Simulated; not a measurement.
**Single-point calculation of FeCo$_{3}$**

The run: single-point calculation of FeCo$_{3}$ (4 atoms in the cell). Method and program: DFT r2SCAN, scalar-relativistic, plane waves, PAW, spin-polarised.

The structure derives from a Materials Project entry. It belongs to a series of runs on one base structure; here: smearing: fermi_dirac 0.02 eV. Figures and captions count atoms from 1; the log counts them from 0 in places.

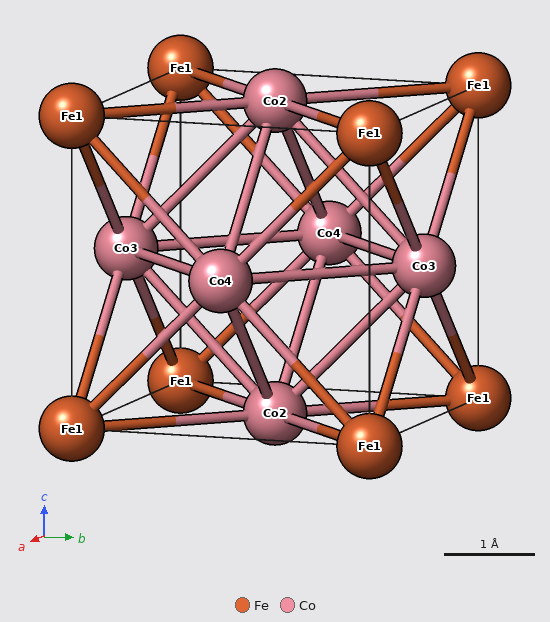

Fig. 1: The structure as given in the input (ball-and-stick view of the cell of the calculation, seen slightly off an axis; atoms are numbered from 1 in the order of the input). An atom can appear more than once, as a periodic image. Near neighbours in the periodic cell (some may lie outside the picture): Fe has 12 Co at 2.50 Å; Co has 8 Co at 2.50 Å and 4 Fe at 2.50 Å.

The input:
```yaml
crystal:
  lattice:
    - [3.53570262, 0.0, 0.0]
    - [0.0, 3.53570262, 0.0]
    - [0.0, 0.0, 3.53570262]
  atoms:
    - { symbol: Fe, position: [0.0, 0.0, 0.0], spin: 3.21 }
    - { symbol: Co, position: [0.5, 0.5, 0.0], spin: 2.09 }
    - { symbol: Co, position: [0.5, 0.0, 0.5], spin: 2.09 }
    - { symbol: Co, position: [0.0, 0.5, 0.5], spin: 2.09 }
basis:
  ecutwfc: 500
kpoints:
  mp_grid: { grid: [12, 12, 12] }
hamiltonian:
  xc: r2scan
scf:
  occupations: { method: fermi_dirac, width: 0.02 }
output:
  forces: true
  stress: true
  eigenvalues: true
  populations: true
magnetization:
  spin_polarized: true
```

Hardware: 1 thread of Intel Xeon (Granite Rapids), 16 GiB of memory available, shared host.

Run as:
```bash
dft run input.yaml --threads 1 --pin off --max-ram 2560MiB --backend cpu --events-out ev --progress --plain --runs-dir out
```

What the program printed:
```
Engine: dft, x86_64-unknown-linux-gnu
Pseudopotentials: kind: paw
Pseudopotential: Fe, paw, valence charge 16, recommended cutoff 500 eV (meta_gga), Fe.paw
Pseudopotential: Co, paw, valence charge 17, recommended cutoff 500 eV (meta_gga), Co.paw
Functional definition: r2SCAN
  parameter k0 = 0.174
  parameter k1 = 0.065
  parameter a1 = 4.9479
  exchange = r2scan_x(k0 = k0, k1 = k1, a1 = a1)
  correlation = r2scan_c
Crystal: 4 atoms, lattice volume = 44.201 Å³
Basis set: ecut = 500 eV, 1141 PW (Γ), exchange–correlation on 108×108×108 points (64 copies of the dense FFT grid, shifted against one another)
Bands: 46, of which v1, the nominal top of the filled ones, is band 34 counted from 1 (33 counted from 0)
Symmetry: 48 space group operations
Space group: Pm-3m (ITA 221), of the structure as read, at distance tolerance 3.5e-5 Å
Magnetic group: BNS 221.92 (UNI 1594), of the structure as read, at distance tolerance 3.5e-5 Å
k-points: 84 of 1728
Non-local potential: Fe, projectors of the file, l = 0: 3, l = 1: 2, l = 2: 3, l = 3: 1
Non-local potential: Co, projectors of the file, l = 0: 3, l = 1: 2, l = 2: 3, l = 3: 1
PAW form: soft (Blöchl's): semilocal exchange-correlation on the pseudo side does not see the compensation charge
PAW frozen core: Fe, regenerated for the run's functional (the file was generated under x = pbe(κ = 0.804, μ = 0.2195149727645171), c = pbe(β = 0.06672455060314922))
PAW frozen core: Co, regenerated for the run's functional (the file was generated under x = pbe(κ = 0.804, μ = 0.2195149727645171), c = pbe(β = 0.06672455060314922))
PAW one-centre angular grid: Fe, 590 points (default); XC on 160 Gauss nodes
PAW one-centre angular grid: Co, 590 points (default); XC on 160 Gauss nodes
Initial density: superposition of atomic densities (chi_scale 0.1, normalization cell)
Starting moments: Σ|m| = 9.48 μB on 4 of 4 sites
Initial wavefunctions: pseudopotential atomic-orbital guess
Functional: x = r2scan, c = r2scan; τ floored in thin density (d = 2e-4 eV/Å³)
SCF iter   1: F=—  HF=-19878.697852 eV  |F-HF|=—  |Δ(HF+E_count)|=         —  Δρ=9.32e-2 (↑2.63e-2 ↓9.32e-2)  dr2=3.59e0  dr2_τ=3.00e-2  dr2_m=5.68e-1  M=8.758 μB ∫|m|=9.162 μB  β_m=1.00  ethr=3.10e-3  ⟨swp⟩=5.3  Hψ=26149  notcnv=0
Mixer restart at iter 1: flushing history
preconditioner: auto → Kerker (q_TF=auto, 2.924 Å⁻¹)  [metal: Δε(μ)=0.022 eV  Ē_g=9.545 eV  σ=0.020 eV  W_gap=0.25  n_scr=18 (ndim 8)  ℏωp=33.0 eV  f_vac=0.000  D(μ)=4.00/eV (n_scr^D=56)]
spin=Collinear: Kerker preconditioning applied to the charge; magnetization (m = ρ↑ − ρ↓) channel mixes plain (no charge-response kernel on spin).
SCF iter   2: F=—  HF=-19878.186279 eV  |F-HF|=—  |Δ(HF+E_count)|=   5.12e-1  Δρ=2.63e-2 (↑9.54e-3 ↓2.63e-2)  dr2=3.36e-1  dr2_τ=2.69e-2  dr2_m=5.27e-2  M=8.564 μB ∫|m|=9.425 μB  β_m=1.00  ethr=3.10e-3  ⟨swp⟩=2.5  Hψ=13225  notcnv=0  defer=639  κ⁻¹=1.0e0(r=1)
SCF iter   3: F=—  HF=-19879.168602 eV  |F-HF|=—  |Δ(HF+E_count)|=   9.82e-1  Δρ=1.21e-2 (↑8.24e-3 ↓1.21e-2)  dr2=5.68e-2  dr2_τ=1.98e-3  dr2_m=3.70e-3  M=8.402 μB ∫|m|=9.483 μB  β_m=1.00  ethr=5.02e-4  ⟨swp⟩=2.2  Hψ=10968  notcnv=0  defer=645  κ⁻¹=2.9e-2(r=2)
SCF iter   4: F=—  HF=-19879.639367 eV  |F-HF|=—  |Δ(HF+E_count)|=         —  Δρ=2.56e-2 (↑8.46e-3 ↓2.56e-2)  dr2=2.06e-1  dr2_τ=1.60e-3  dr2_m=5.16e-2  M=8.617 μB ∫|m|=9.668 μB  β_m=1.00  ethr=8.48e-5  ⟨swp⟩=2.6  Hψ=13198  notcnv=0  defer=643
Mixer restart at iter 4: flushing history
SCF iter   5: F=—  HF=-19880.625421 eV  |F-HF|=—  |Δ(HF+E_count)|=   9.86e-1  Δρ=4.96e-2 (↑2.47e-2 ↓4.96e-2)  dr2=1.26e0  dr2_τ=3.56e-3  dr2_m=9.65e-2  M=8.249 μB ∫|m|=9.348 μB  β_m=1.00  ethr=7.46e-5  ⟨swp⟩=3.0  Hψ=16376  notcnv=0  defer=643
SCF iter   6: F=—  HF=-19880.550215 eV  |F-HF|=—  |Δ(HF+E_count)|=   7.52e-2  Δρ=1.75e-2 (↑1.22e-2 ↓1.75e-2)  dr2=2.57e-1  dr2_τ=1.23e-2  dr2_m=3.26e-3  M=8.214 μB ∫|m|=9.293 μB  β_m=1.00  ethr=7.46e-5  ⟨swp⟩=3.1  Hψ=17450  notcnv=0  defer=647  κ⁻¹=1.0e0(r=1)
SCF iter   7: F=—  HF=-19880.608841 eV  |F-HF|=—  |Δ(HF+E_count)|=   5.86e-2  Δρ=5.44e-3 (↑5.39e-3 ↓5.44e-3)  dr2=4.47e-2  dr2_τ=3.10e-4  dr2_m=2.38e-5  M=8.202 μB ∫|m|=9.260 μB  β_m=1.00  ethr=7.46e-5  ⟨swp⟩=3.0  Hψ=16258  notcnv=0  defer=647  κ⁻¹=4.9e-2(r=2)
SCF iter   8: F=—  HF=-19880.617009 eV  |F-HF|=—  |Δ(HF+E_count)|=   8.17e-3  Δρ=3.24e-3 (↑3.08e-3 ↓3.24e-3)  dr2=1.41e-2  dr2_τ=2.37e-4  dr2_m=1.43e-5  M=8.194 μB ∫|m|=9.240 μB  β_m=1.00  ethr=6.67e-5  ⟨swp⟩=2.1  Hψ=10070  notcnv=0  defer=647  κ⁻¹=2.5e-3(r=3)
SCF iter   9: F=—  HF=-19880.610270 eV  |F-HF|=—  |Δ(HF+E_count)|=   6.74e-3  Δρ=2.23e-3 (↑1.95e-3 ↓2.23e-3)  dr2=1.98e-3  dr2_τ=9.74e-5  dr2_m=3.04e-5  M=8.179 μB ∫|m|=9.210 μB  β_m=1.00  ethr=2.11e-5  ⟨swp⟩=2.2  Hψ=13489  notcnv=0  defer=647  κ⁻¹=5.4e-4(r=4)
SCF iter  10: F=—  HF=-19880.613190 eV  |F-HF|=—  |Δ(HF+E_count)|=   2.92e-3  Δρ=2.09e-3 (↑1.46e-3 ↓2.09e-3)  dr2=2.64e-3  dr2_τ=2.05e-5  dr2_m=8.00e-5  M=8.180 μB ∫|m|=9.210 μB  β_m=1.00  ethr=2.96e-6  ⟨swp⟩=2.1  Hψ=14936  notcnv=0  defer=648  κ⁻¹=3.5e-5(r=5)
SCF iter  11: F=—  HF=-19880.615070 eV  |F-HF|=—  |Δ(HF+E_count)|=   1.88e-3  Δρ=6.03e-4 (↑6.03e-4 ↓5.51e-4)  dr2=2.99e-4  dr2_τ=7.68e-6  dr2_m=4.96e-6  M=8.188 μB ∫|m|=9.224 μB  β_m=1.00  ethr=2.96e-6  ⟨swp⟩=2.0  Hψ=14774  notcnv=0  defer=648  κ⁻¹=2.0e-5(r=6)
SCF iter  12: F=—  HF=-19880.614757 eV  |F-HF|=—  |Δ(HF+E_count)|=   3.14e-4  Δρ=5.35e-4 (↑3.59e-4 ↓5.35e-4)  dr2=1.75e-4  dr2_τ=1.76e-6  dr2_m=8.35e-6  M=8.190 μB ∫|m|=9.227 μB  β_m=1.00  ethr=4.47e-7  ⟨swp⟩=2.0  Hψ=14860  notcnv=0  defer=648  κ⁻¹=1.1e-5(r=7)
SCF iter  13: F=—  HF=-19880.615164 eV  |F-HF|=—  |Δ(HF+E_count)|=   4.07e-4  Δρ=2.97e-4 (↑1.89e-4 ↓2.97e-4)  dr2=6.10e-5  dr2_τ=4.12e-7  dr2_m=2.63e-6  M=8.186 μB ∫|m|=9.220 μB  β_m=1.00  ethr=2.62e-7  ⟨swp⟩=2.0  Hψ=14363  notcnv=0  defer=648  κ⁻¹=4.3e-6(r=8)
SCF iter  14: F=—  HF=-19880.615163 eV  |F-HF|=—  |Δ(HF+E_count)|=   1.16e-6  Δρ=9.42e-5 (↑9.42e-5 ↓8.87e-5)  dr2=7.80e-6  dr2_τ=7.25e-8  dr2_m=3.82e-7  M=8.186 μB ∫|m|=9.220 μB  β_m=1.00  ethr=9.11e-8  ⟨swp⟩=2.0  Hψ=11927  notcnv=0  defer=648  κ⁻¹=2.7e-6(r=8)
SCF iter  15: F=—  HF=-19880.615189 eV  |F-HF|=—  |Δ(HF+E_count)|=   2.65e-5  Δρ=5.27e-5 (↑3.81e-5 ↓5.27e-5)  dr2=2.64e-6  dr2_τ=2.51e-8  dr2_m=6.59e-8  M=8.187 μB ∫|m|=9.221 μB  β_m=1.00  ethr=1.16e-8  ⟨swp⟩=2.0  Hψ=11976  notcnv=0  defer=648  κ⁻¹=6.2e-6(r=8)
SCF iter  16: F=—  HF=-19880.615191 eV  |F-HF|=—  |Δ(HF+E_count)|=   1.28e-6  Δρ=3.21e-5 (↑2.03e-5 ↓3.21e-5)  dr2=7.47e-7  dr2_τ=5.45e-9  dr2_m=7.41e-8  M=8.187 μB ∫|m|=9.222 μB  β_m=1.00  ethr=3.94e-9  ⟨swp⟩=2.0  Hψ=13091  notcnv=0  defer=648  κ⁻¹=1.9e-6(r=8)
SCF iter  17: F=—  HF=-19880.615190 eV  |F-HF|=—  |Δ(HF+E_count)|=   2.90e-7  Δρ=1.85e-5 (↑1.47e-5 ↓1.85e-5)  dr2=2.12e-7  dr2_τ=3.21e-9  dr2_m=1.06e-8  M=8.187 μB ∫|m|=9.222 μB  β_m=1.00  ethr=1.12e-9  ⟨swp⟩=2.0  Hψ=11555  notcnv=0  defer=648  κ⁻¹=9.4e-6(r=8)
SCF iter  18: F=—  HF=-19880.615191 eV  |F-HF|=—  |Δ(HF+E_count)|=   8.83e-7  Δρ=9.73e-6 (↑5.66e-6 ↓9.73e-6)  dr2=2.23e-8  dr2_τ=1.21e-9  dr2_m=1.30e-8  M=8.187 μB ∫|m|=9.221 μB  β_m=1.00  ethr=3.16e-10  ⟨swp⟩=2.3  Hψ=13534  notcnv=0  defer=648  κ⁻¹=2.1e-6(r=8)
SCF iter  19: F=—  HF=-19880.615192 eV  |F-HF|=—  |Δ(HF+E_count)|=   3.60e-7  Δρ=3.38e-6 (↑3.13e-6 ↓3.38e-6)  dr2=4.17e-9  dr2_τ=1.92e-10  dr2_m=7.12e-10  M=8.187 μB ∫|m|=9.221 μB  β_m=1.00  ethr=3.33e-11  ⟨swp⟩=2.0  Hψ=13104  notcnv=0  defer=648  κ⁻¹=8.7e-7(r=8)
SCF iter  20: F=-19880.615192 eV  HF=-19880.615192 eV  |F-HF|=7.75e-9  |Δ(HF+E_count)|=   2.39e-7  Δρ=4.61e-6 (↑1.98e-6 ↓4.61e-6)  dr2=1.33e-8  dr2_τ=6.51e-11  dr2_m=8.98e-10  M=8.187 μB ∫|m|=9.221 μB  ethr=6.23e-12  ⟨swp⟩=7.3  Hψ=32747  notcnv=0
SCF 1 converged in 20 iterations: F = -19880.615192 eV  dr2 = 1.33e-8
  greatest PAW one-centre occupation: 1.005 electrons in one spin orbital (limit 2), on the Fe atom at site 0 (counted from 0), in its partial waves of l = 1
```

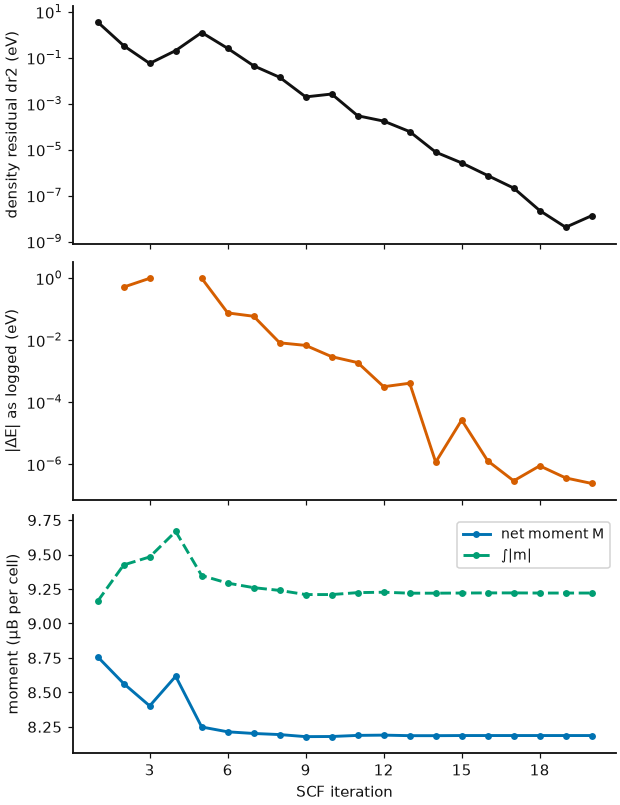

Fig. 2: Convergence of the self-consistent field: density residual dr2, size of the energy change and magnetic moment against the SCF iteration. The residual falls unevenly and jumps up by a factor of two or more 3 times on the way down. The net moment goes from 8.8 to 8.2 μB per cell.

```
this state was not tested for a lower state beside it, because the mixer in use, unlike msr1, does not test its closes by its own steps (another_mixer; see scf.mixing.algorithm and scf.lower_state_search)
SCF converged after 20 iterations
Magnetization: 8.1869 μB (37.5934 up, 29.4066 down)
Absolute magnetization: 9.2258 μB (∫|ρ↑−ρ↓|, with the PAW one-centre terms)
Spin contamination: 0.2769 ħ² per cell (⟨S²⟩ above its minimum at these occupations)
Per-site moments (μB) at R_I (Å): [(2.9227621095787537, 1.0312992107801802), (1.9049344135527968, 1.0312992107801802), (1.9049344135527992, 1.0312992107801802), (1.9049344135527972, 1.0312992107801802)]
Free energy (F): -19880.615192 eV
Harris-Foulkes:  -19880.615192 eV  (|F-HF|=7.75e-9)
Internal energy: -19880.612460 eV  (E = F + TS)
E sigma→0 (E₀):  -19880.613826 eV
Entropy (-TS):   -0.002732 eV (-0.683 meV/atom)
Fermi energy:    18.736789 eV
--- Per-component energies (eV) ---
  E_band       = -1048.324757
  E_kinetic    = 1710.357198
  E_local      = -10623.483780  (includes V_loc(G=0)·N_el)
  E_nonlocal   = 1593.332146
  E_hartree    = 4459.020810
  E_xc         = -585.841395
  E_vxc        = -857.491223  (∫ρ·V_xc dr)
  E_paw        = -5951.775547  (= ΣΔE_a)
  E_vpaw       = -1845.345340  (= ΣTr[D̂ρ^β])
  E_aug_tail   = 0.000377  (compensation charges beyond the density's cutoff)
  E_vtau       = 56.253891  (kinetic-family band-sum trace: ∫τ·v_τ [+ j·A + Jᵃ·Aᵃ] dr)
  E_ewald      = -10481.047173
  E_core_change = -1.175094  (= ΣΔE_core)
  E_smearing   = -0.002732  (= −TS)
  E_closure    = 0.000000  (closes the sum)
  Σ components = -19880.615192   (vs F -19880.615192, Δ=0.00e0)
--- Forces (eV/Å), atoms counted from 1 ---
  atom   1  Fe    -0.00000000     0.00000000     0.00000000
  atom   2  Co    -0.00000000    -0.00000000     0.00000000
  atom   3  Co     0.00000000    -0.00000000     0.00000000
  atom   4  Co     0.00000000    -0.00000000     0.00000000
  max |Σ_I F_I| component: 2.06e-28 eV/Å
--- Stress (GPa, compression-positive) ---
        0.351413      -0.000000       0.000000
       -0.000000       0.351413       0.000000
        0.000000       0.000000       0.351413
  P = ⅓ Tr σ = 0.3514 GPa (3.514 kbar)
--- Band table (eV; the first three rows and the last of 168) ---
  k-point 0 ↑: bands = ["-81.6445", "-81.5963", "-81.5963", "-73.9678", "-43.5978", "-43.5978", "-43.5978", "-43.3326", "-43.3326", "-43.3326", "-43.3227", "-43.3227", "-43.3227", "-38.6501", "-38.6501", "-38.6501", "9.2288", "12.5708", "12.5708", "12.6497", "13.3868", "13.3868", "13.3868", "15.3478", "15.3478", "15.3478", "16.1173", "16.1173", "16.8897", "16.9283", "16.9283", "17.5155", "17.5155", "17.5155", "17.6921", "17.6921", "17.6921", "21.0479", "21.0479", "21.0479", "28.0564", "28.0564", "28.1063", "33.4941", "33.4941", "33.4941"]
  k-point 1 ↑: bands = ["-81.6437", "-81.5970", "-81.5963", "-73.9678", "-43.5965", "-43.5965", "-43.5955", "-43.3332", "-43.3332", "-43.3328", "-43.3252", "-43.3234", "-43.3234", "-38.6507", "-38.6502", "-38.6502", "9.3236", "12.6034", "12.6195", "12.6912", "13.4172", "13.4233", "13.4233", "15.3110", "15.3763", "15.3763", "16.0844", "16.1300", "16.8538", "16.8859", "16.9075", "17.3561", "17.3561", "17.5156", "17.5867", "17.5867", "17.6922", "20.5361", "21.3365", "21.3365", "28.0763", "28.1046", "28.7180", "33.0975", "33.0975", "33.2020"]
  k-point 2 ↑: bands = ["-81.6416", "-81.5991", "-81.5963", "-73.9678", "-43.5928", "-43.5928", "-43.5890", "-43.3353", "-43.3353", "-43.3332", "-43.3322", "-43.3247", "-43.3247", "-38.6521", "-38.6506", "-38.6506", "9.6046", "12.6775", "12.7590", "12.8224", "13.5069", "13.5325", "13.5325", "15.2039", "15.4609", "15.4609", "15.9905", "16.1674", "16.7349", "16.7631", "16.8626", "16.8873", "16.8873", "17.4139", "17.4139", "17.5158", "17.6924", "19.3802", "22.0568", "22.0568", "28.1380", "28.1542", "30.2719", "31.9688", "31.9688", "32.4937"]
  k-point 83 ↓: bands = ["-78.5119", "-78.5119", "-78.5119", "-69.5182", "-40.6083", "-40.4561", "-40.4561", "-40.4561", "-40.3063", "-40.3063", "-40.2478", "-40.2478", "-40.2478", "-34.2463", "-34.2463", "-34.2463", "14.0723", "14.0757", "14.0757", "14.0757", "17.5737", "17.7125", "17.7125", "17.7125", "17.8823", "17.8823", "17.8823", "17.9238", "17.9238", "18.1558", "18.1558", "18.1558", "20.3458", "20.3458", "20.3458", "20.7598", "20.7598", "20.7598", "20.8919", "20.8919", "26.2723", "26.2723", "26.2723", "26.4794", "39.9237", "39.9237"]
--- Löwdin populations: 4 sites ---
  site symbol       q [e]    m [muB]
     0     Fe     15.7335     2.9404
     1     Co     16.7578     1.8892
     2     Co     16.7578     1.8892
     3     Co     16.7578     1.8892
  spilling = 0.014822 (of n_electrons = 67.000000)
```

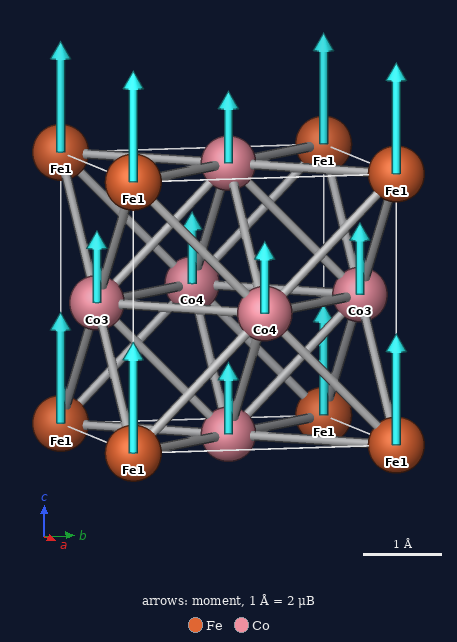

Fig. 3: Magnetic moments of the sites as teal arrows (ball-and-stick view of the cell of the calculation, seen slightly off an axis; atoms are numbered from 1 in the order of the input); small moments hardly show. The run is collinear, so the axis drawn is arbitrary. Site moments: Fe1 (2.92 μB); all 3 Co atoms (1.90 μB). They are counted near the atoms and needn't add up to the moment of the cell.

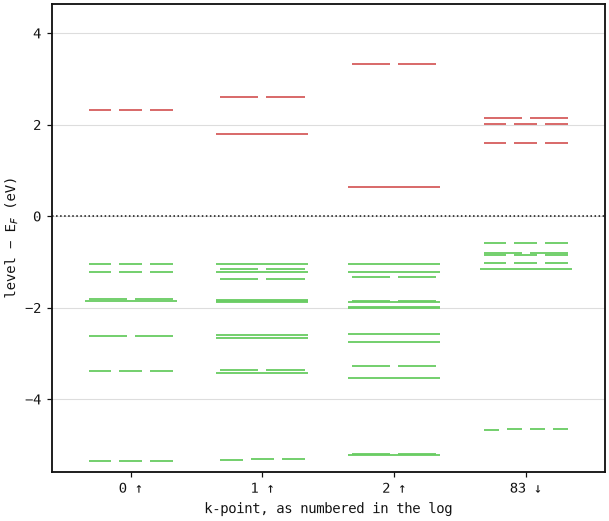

Fig. 4: Kohn–Sham levels near the Fermi level (dotted) at the few k-points that the log prints; levels within 0.02 eV of each other stand side by side. The system is metallic on the full mesh.

Summary:

| quantity | value |
| --- | --- |
| outcome | converged |
| space group (tolerance 0.01 Å) | Pm-3m (221) |
| electrons treated | 67 |
| free energy | −19880.6152 eV |
| Fermi energy | 18.737 eV |
| gap on the k-point mesh | none (metallic) |
| net moment of the cell | 8.19 μB |
| integrated absolute moment | 9.23 μB |
| pressure | 0.35 GPa |
| largest force (length of the vector) | under 0.001 eV/Å |
| wall time | 49 s |
| peak memory | 0.73 GiB |

Remarks:

The electronic state found may not be the lowest one. Warnings of the run: the state was not tested for a lower one.
